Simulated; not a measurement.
C₃H₂B: single-point calculation

C₃H₂B, multiplicity 2, computed with UKS wB97M-V/def2-TZVPP.

The geometry comes from this level: PBE0-D4/def2-TZVP.

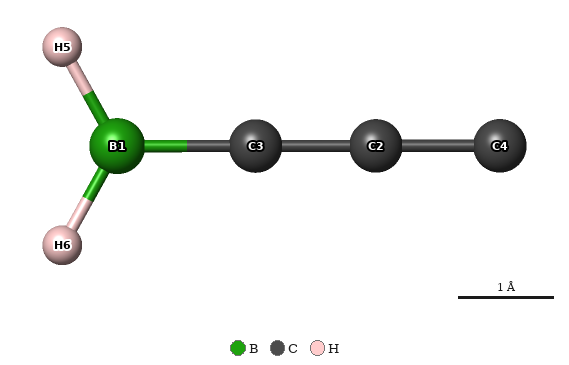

*The input geometry (ball-and-stick view, seen on its broad side; atoms are numbered from 1 in the order of the input).*

### The input
```yaml
crystal:
  periodic: [false, false, false]
  atoms:
    - {symbol: B, position_ang: [0.136964, 1.166336, -0.170130]}
    - {symbol: C, position_ang: [-0.177372, -1.510941, 0.220381]}
    - {symbol: C, position_ang: [-0.031160, -0.265846, 0.038781]}
    - {symbol: C, position_ang: [-0.328216, -2.794034, 0.407539]}
    - {symbol: H, position_ang: [0.624160, 1.549377, -1.190304]}
    - {symbol: H, position_ang: [-0.216569, 1.921478, 0.684042]}
basis:
  gaussian: {orbitals: def2-TZVPP}
magnetization: {spin_polarized: true, initial_magnetization: 1}
hamiltonian: {xc: {name: wB97M-V}}
```

Launched with:
```bash
dft run in.yaml --threads 2 --pin off --events-out ev --progress --plain --max-ram 4352MiB
```

### What the program printed
```
Functional definition: wB97M-V
  name "wB97M-V"
  cite "Mardirossian & Head-Gordon, J. Chem. Phys. 144, 214110 (2016) doi:10.1063/1.4952647"
  cite "Becke, J. Chem. Phys. 107, 8554 (1997) doi:10.1063/1.475007"
  cite "Vydrov & Van Voorhis, J. Chem. Phys. 133, 244103 (2010) doi:10.1063/1.3521275"
  # Of w^i u^j: cxij and so on, Table III.
  parameter omega = 0.3/bohr
  parameter cx = 0.15
  parameter cx01 = 1.007
  parameter cx10 = 0.259
  parameter css00 = 0.443
  parameter css04 = -1.437
  parameter css10 = -4.535
  parameter css20 = -3.390
  parameter css43 = 4.278
  parameter cos00 = 1.000
  parameter cos10 = 1.358
  parameter cos20 = 2.924
  parameter cos21 = -8.812
  parameter cos60 = -1.390
  parameter cos61 = 9.142
  parameter b = 6.0
  parameter c = 0.01
  gx(w, u) = 1 - cx + cx01*u + cx10*w
  gss(w, u) = css00 + css04*u^4 + css10*w + css20*w^2 + css43*w^4*u^3
  gos(w, u) = cos00 + cos10*w + (cos20 + cos21*u)*w^2 + (cos60 + cos61*u)*w^6
  exchange = spin_sum(e_x_unif_sr(omega)*gx(b97_w, b97_u_x)) + cx*exact_x_sr(omega) + exact_x_lr(omega)
  correlation = spin_sum(e_c_pw_mod_same_spin*gss(b97_w, b97_u_same))
      + integral(e_c_pw_mod_opposite_spin*gos(b97_w_opposite, b97_u_opposite)) + vv10(b, c)
827 factors; their error is unknown
204 factors; integrals over basis functions are off by at most 1.1e-5 eV
mean field evaluation 1: about -3811.5309 eV, gradient 1.9e1 eV
mean field evaluation 2: about -3812.5836 eV, gradient 1.2e1 eV
mean field evaluation 4: about -3813.3324 eV, gradient 1.4e0 eV
mean field evaluation 8: about -3813.3579 eV, gradient 1.2e-1 eV
mean field evaluation 16: about -3813.3506 eV, gradient 1.6e-3 eV
mean field evaluation 32: about -3812.7131 eV, gradient 3.3e0 eV
mean field -3813.35054608 eV, -140.1380477866 hartree, gradient 1.1e-5 eV, S^2 0.771108; 2 other end points of the search recorded, 0 dependent functions left out
reference -3813.35059335 eV, -140.1380495238 hartree; 13, 12 occupied and 139, 140 virtual orbitals, 827 factors
Total energy: -3813.35059335 eV, -140.1380495238 hartree
```

### Summary

| quantity | value |
| --- | --- |
| outcome | converged |
| total energy | −3813.3506 eV |
| ⟨S²⟩ | 0.771 |
| SCF solution under orbital rotations | stable |
| hardware | 2 threads of Arm Neoverse V2, 23 GiB of memory available, shared host |
| wall time | 14 s (CPU time 27 s) |
| peak memory | 0.42 GiB |
